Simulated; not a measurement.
# Structure of InCl

InCl (space group Cmc2₁, No. 36); a = 4.291 Å, b = 12.371 Å and c = 4.445 Å. This is the relaxed structure, by r²SCAN.

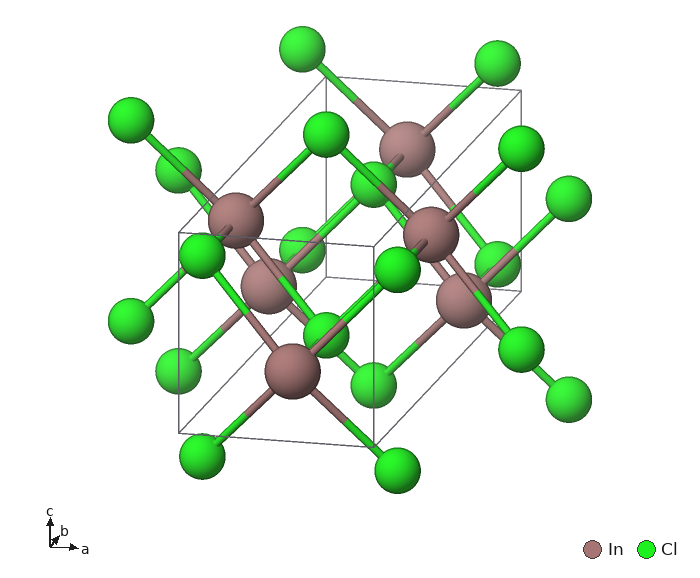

The frame is the conventional cell. Atoms beyond the cell are drawn where they complete the neighbours of those inside.

Around each In lie five Cl, one at 2.82 Å and four at 3.14–3.16 Å. Each Cl is bound to five In. The bonds drawn link the atoms into layers; none run from one layer to the next.

With 4 formula units in a cell of 236.0 Å³ the density is 4.23 g/cm³. Whether InCl takes this structure at room conditions isn't tested here.

Measured cost: 51 s on 1 thread of AMD EPYC 9R45 (Zen 5), shared host (cell relaxation, r2SCAN, InCl, 4 atoms, k-mesh 7×7×6, cutoff 500 eV).
